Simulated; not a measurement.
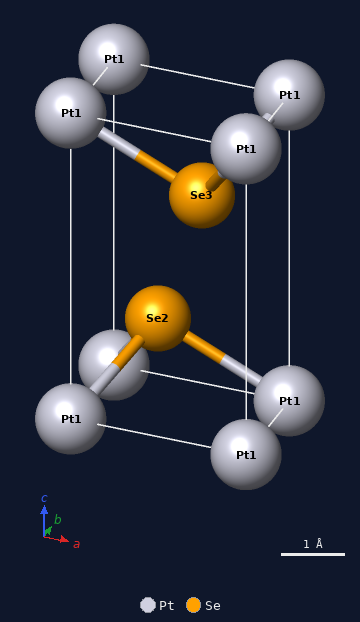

*The structure as given in the input (ball-and-stick view of the cell of the calculation, seen slightly off an axis; atoms are numbered from 1 in the order of the input).*

## Run report: PtSe2, single-point calculation

- system: PtSe2 (P-3m1, 3 atoms in the cell)
- method: DFT, PBE, dispersion d3bj, plane waves, PAW, no spin polarisation

The structure derives from an entry of the Crystallography Open Database. Figures and captions count atoms from 1; the log counts them from 0 in places.

### Log
```
Engine: dft, x86_64-unknown-linux-gnu
Pseudopotentials: kind: paw
Pseudopotential: Pt, paw, valence charge 18, recommended cutoff 420 eV (normal), Pt.paw
Pseudopotential: Se, paw, valence charge 16, recommended cutoff 420 eV (normal), Se.paw
Functional definition: PBE
  parameter kappa = 0.804
  parameter beta = 0.06672455060314922
  exchange = pbe_x(kappa = kappa, mu = beta*pi^2/3)
  correlation = pbe_c(beta = beta)
Crystal: 3 atoms, lattice volume = 60.796 Å³
Basis set: ecut = 420 eV, 1205 PW (Γ), exchange–correlation on 50×50×72 points (8 copies of the dense FFT grid, shifted against one another)
Bands: 30, of which v1, the nominal top of the filled ones, is band 25 counted from 1 (24 counted from 0)
Symmetry: 12 space group operations
Space group: P-3m1 (ITA 164), of the structure as read, at distance tolerance 3.9e-5 Å
k-points: 394 of 3888
Non-local potential: Pt, projectors of the file, l = 0: 3, l = 1: 2, l = 2: 2, l = 3: 1
Non-local potential: Se, projectors of the file, l = 0: 2, l = 1: 2, l = 2: 3, l = 3: 1
PAW form: soft (Blöchl's): semilocal exchange-correlation on the pseudo side does not see the compensation charge
PAW one-centre angular grid: Pt, 590 points (default); XC on 64 Gauss nodes
PAW one-centre angular grid: Se, 590 points (default); XC on 64 Gauss nodes
Initial density: superposition of atomic densities (chi_scale 0.3, normalization cell, long waves kept (reshape's long-wave potential 0.04 eV rms))
Initial wavefunctions: pseudopotential atomic-orbital guess
Functional: x = pbe(κ = 0.804, μ = 0.2195149727645171), c = pbe(β = 0.06672455060314922)
SCF iter   1: F=—  HF=-23465.130839 eV  |F-HF|=—  |Δ(HF+E_count)|=         —  Δρ=7.20e-2  dr2=6.69e0  ethr=3.10e-3  ⟨swp⟩=5.2  Hψ=44201  notcnv=0
preconditioner: auto → LDOS  [metal: Δε(μ)=0.013 eV  Ē_g=10.574 eV  σ=0.150 eV  W_gap=0.05  n_scr=22 (ndim 8)  ℏωp=22.3 eV  f_vac=0.017  D(μ)=1.07/eV (n_scr^D=2)  β→1.0]
SCF iter   2: F=—  HF=-23464.178190 eV  |F-HF|=—  |Δ(HF+E_count)|=   9.53e-1  Δρ=4.36e-2  dr2=2.56e0  ethr=3.10e-3  ⟨swp⟩=4.0  Hψ=28264  notcnv=0  defer=203
preconditioner: auto → Kerker (q_TF=auto, 2.641 Å⁻¹)  [metal: Δε(μ)=0.133 eV  Ē_g=10.053 eV  σ=0.150 eV  W_gap=0.47  n_scr=22 (ndim 8)  ℏωp=22.3 eV  f_vac=0.028  D(μ)=0.08/eV (n_scr^D=0)  β→0.5]
SCF iter   3: F=—  HF=-23463.693668 eV  |F-HF|=—  |Δ(HF+E_count)|=   4.85e-1  Δρ=1.07e-2  dr2=5.41e-2  ethr=3.10e-3  ⟨swp⟩=2.8  Hψ=18154  notcnv=0  defer=257
SCF iter   4: F=—  HF=-23463.688531 eV  |F-HF|=—  |Δ(HF+E_count)|=   5.14e-3  Δρ=2.11e-3  dr2=3.96e-3  ethr=1.08e-4  ⟨swp⟩=2.6  Hψ=21089  notcnv=0  defer=254
SCF iter   5: F=—  HF=-23463.687993 eV  |F-HF|=—  |Δ(HF+E_count)|=   5.38e-4  Δρ=1.04e-3  dr2=5.55e-4  ethr=7.91e-6  ⟨swp⟩=2.0  Hψ=19835  notcnv=0  defer=254
SCF iter   6: F=—  HF=-23463.688265 eV  |F-HF|=—  |Δ(HF+E_count)|=   2.72e-4  Δρ=3.67e-4  dr2=1.23e-4  ethr=1.11e-6  ⟨swp⟩=2.0  Hψ=19826  notcnv=0  defer=254
SCF iter   7: F=—  HF=-23463.688266 eV  |F-HF|=—  |Δ(HF+E_count)|=   9.27e-7  Δρ=1.60e-4  dr2=1.80e-5  ethr=2.47e-7  ⟨swp⟩=2.2  Hψ=19573  notcnv=0  defer=254
SCF iter   8: F=—  HF=-23463.688252 eV  |F-HF|=—  |Δ(HF+E_count)|=   1.42e-5  Δρ=3.58e-5  dr2=9.82e-7  ethr=3.59e-8  ⟨swp⟩=2.0  Hψ=16103  notcnv=0  defer=254
SCF iter   9: F=—  HF=-23463.688252 eV  |F-HF|=—  |Δ(HF+E_count)|=   8.10e-7  Δρ=1.18e-5  dr2=1.27e-7  ethr=1.96e-9  ⟨swp⟩=2.0  Hψ=15863  notcnv=0  defer=254
SCF iter  10: F=-23463.688253 eV  HF=-23463.688253 eV  |F-HF|=1.17e-8  |Δ(HF+E_count)|=   1.61e-7  Δρ=3.91e-6  dr2=1.51e-8  ethr=2.00e-10  ⟨swp⟩=8.0  Hψ=46946  notcnv=0
SCF 1 converged in 10 iterations: F = -23463.688253 eV  dr2 = 1.51e-8
  greatest PAW one-centre occupation: 1.000 electrons in one spin orbital (limit 2), on the Pt atom at site 0 (counted from 0), in its partial waves of l = 0
```

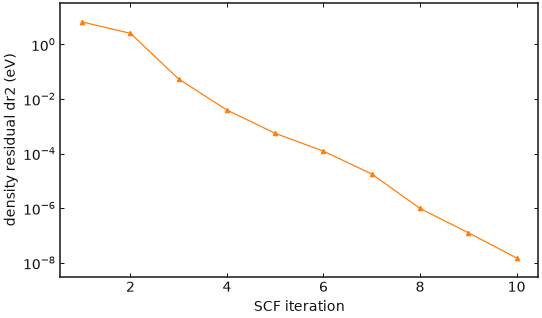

*Convergence of the self-consistent field: density residual dr2 against the SCF iteration.*

The residual falls at every step.

```
SCF converged after 10 iterations
Free energy (F): -23463.688253 eV
Harris-Foulkes:  -23463.688253 eV  (|F-HF|=1.17e-8)
Internal energy: -23463.681563 eV  (E = F + TS)
E sigma→0 (E₀):  -23463.684908 eV
Entropy (-TS):   -0.006689 eV (-2.230 meV/atom)
Fermi energy:    13.323193 eV
--- Per-component energies (eV) ---
  E_band       = -958.383239
  E_kinetic    = 876.376406
  E_local      = -6791.681470  (includes V_loc(G=0)·N_el)
  E_nonlocal   = -990.501439
  E_hartree    = 3150.816041
  E_xc         = -471.387965
  E_vxc        = -500.867971  (∫ρ·V_xc dr)
  E_paw        = -13277.936023  (= ΣΔE_a)
  E_vpaw       = 146.656392  (= ΣTr[D̂ρ^β])
  E_aug_tail   = -0.000985  (compensation charges beyond the density's cutoff)
  E_ewald      = -5957.934834
  E_disp       = -1.431295  (pairwise vdW)
  E_smearing   = -0.006689  (= −TS)
  E_closure    = -0.000000  (closes the sum)
  Σ components = -23463.688253   (vs F -23463.688253, Δ=0.00e0)
--- Forces (eV/Å), atoms counted from 1 ---
  atom   1  Pt     0.00000000    -0.00000000     0.00000000
  atom   2  Se     0.00000000    -0.00000000     0.59329895
  atom   3  Se    -0.00000000     0.00000000    -0.59329895
  max |Σ_I F_I| component: 1.11e-16 eV/Å
--- Stress (GPa, compression-positive) ---
        4.167220       0.000000       0.000000
        0.000000       4.167220       0.000000
        0.000000       0.000000       2.081432
  P = ⅓ Tr σ = 3.4720 GPa (34.720 kbar)
--- Band table (eV; the first three rows and the last of 394) ---
  k-point 0: bands = ["-86.2321", "-40.4856", "-40.4856", "-40.3919", "-35.2401", "-35.2401", "-35.2378", "-35.2378", "-35.2239", "-35.2239", "-35.2190", "-35.2190", "-35.2142", "-35.2139", "-2.4048", "0.4203", "6.1083", "6.8211", "6.8211", "9.2830", "9.2830", "10.7249", "12.2399", "12.2399", "13.7166", "14.7789", "14.7789", "16.9271", "17.5308", "20.6159"]
  k-point 1: bands = ["-86.2321", "-40.4856", "-40.4856", "-40.3919", "-35.2401", "-35.2401", "-35.2378", "-35.2378", "-35.2239", "-35.2239", "-35.2191", "-35.2191", "-35.2142", "-35.2139", "-2.3787", "0.3529", "6.2066", "6.8246", "6.8246", "9.2807", "9.2807", "10.7200", "12.2059", "12.2059", "13.5355", "14.8356", "14.8356", "16.9794", "17.7144", "20.5915"]
  k-point 2: bands = ["-86.2321", "-40.4856", "-40.4856", "-40.3919", "-35.2401", "-35.2401", "-35.2378", "-35.2378", "-35.2237", "-35.2237", "-35.2193", "-35.2193", "-35.2142", "-35.2139", "-2.3021", "0.1690", "6.4802", "6.8342", "6.8342", "9.2747", "9.2747", "10.7023", "12.1177", "12.1177", "13.0877", "14.9886", "14.9886", "17.1423", "18.1582", "20.5183"]
  k-point 393: bands = ["-86.2319", "-40.4928", "-40.4928", "-40.3912", "-35.2394", "-35.2391", "-35.2391", "-35.2379", "-35.2226", "-35.2213", "-35.2213", "-35.2212", "-35.2136", "-35.2136", "-0.3632", "-0.3632", "6.8305", "6.8305", "6.9899", "8.7898", "8.7898", "9.1248", "9.6267", "10.7921", "10.7921", "15.3231", "15.3231", "19.8661", "20.6115", "20.6115"]
```

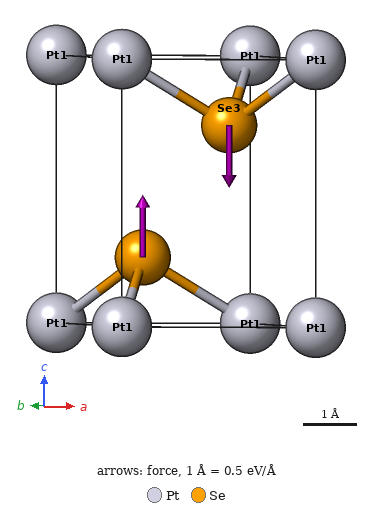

*Forces on the atoms as pink arrows (ball-and-stick view of the cell of the calculation, seen at an oblique angle; atoms are numbered from 1 in the order of the input).*

The largest act on Se2, Se3 (0.59 eV/Å). The geometry is not a stationary point of this energy.

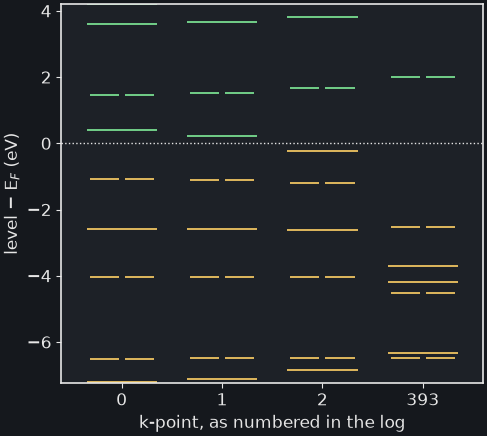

*Kohn–Sham levels near the Fermi level (dotted) at the few k-points that the log prints; levels within 0.02 eV of each other stand side by side.*

The system is metallic on the full mesh.

This output came from the following input.

### The input
```yaml
crystal:
  lattice:
    - [3.7240006046, 0.0, 0.0]
    - [-1.8620003023, 3.2250791273, 0.0]
    - [0.0, 0.0, 5.062]
  atoms:
    - { symbol: Pt, position: [0.0, 0.0, 0.0] }
    - { symbol: Se, position: [0.3333333333, 0.6666666667, 0.25] }
    - { symbol: Se, position: [0.6666666667, 0.3333333333, 0.75] }
basis:
  ecutwfc: 420
kpoints:
  mp_grid: { grid: [18, 18, 12] }
hamiltonian:
  xc: pbe
  dispersion: d3bj
scf:
  occupations: { method: gaussian, width: 0.15 }
  initial_density: { chi_scale: 0.3 }
output:
  forces: true
  eigenvalues: true
  stress: true
```

Launched with:
```bash
dft run input.yaml --threads 1 --pin off --max-ram 2560MiB --backend cpu --events-out ev --progress --plain --runs-dir out
```

### Results in brief

```json
{"quantity": "outcome", "value": "converged"}
{"quantity": "space group (tolerance 0.01 Å)", "value": "P-3m1 (164)"}
{"quantity": "electrons treated", "value": "50"}
{"quantity": "free energy", "value": "−23463.6883 eV"}
{"quantity": "Fermi energy", "value": "13.323 eV"}
{"quantity": "gap on the k-point mesh", "value": "none (metallic)"}
{"quantity": "pressure", "value": "3.47 GPa"}
{"quantity": "largest force (length of the vector)", "value": "0.593 eV/Å"}
{"quantity": "hardware", "value": "1 thread of Intel Xeon @ 2.50GHz (Skylake/Cascade Lake), 189 GiB of memory available, shared host"}
{"quantity": "wall time", "value": "78 s"}
{"quantity": "peak memory", "value": "0.73 GiB"}
```

### Remarks

Settings chosen away from the usual ones: scf.initial_density.chi_scale set to 0.3. Spin–orbit coupling is left out, which matters for Pt.
